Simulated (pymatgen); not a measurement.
# VPbO₃ with part of its V replaced by As

VPbO₃ in the cubic space group Pm3̄m, with a = 3.933 Å (computed by DFT). Kinematic patterns for neutrons of 1.1545 Å, with 40 % of the V atoms replaced at random by As. Each pattern is scaled to its strongest line.

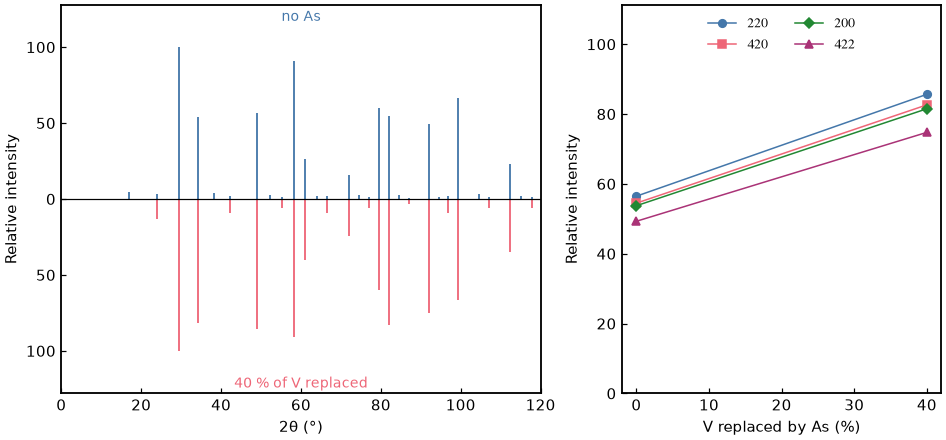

(220) at 49.06° changes most, from 56 % of the strongest line to 86 %. For neutrons V has a scattering length of −0.4 fm and As one of 6.6 fm, so the site's average goes to 2.4 fm. The cell was kept fixed, so the lines stay where they are; in a real solid solution the lattice constants would change too and shift them. Whether VPbO₃ takes this structure at room conditions isn't tested here.

Measured cost: 1.3 s on 1 thread of Arm Neoverse V2, shared host (pymatgen, neutron powder pattern, VPbO3).
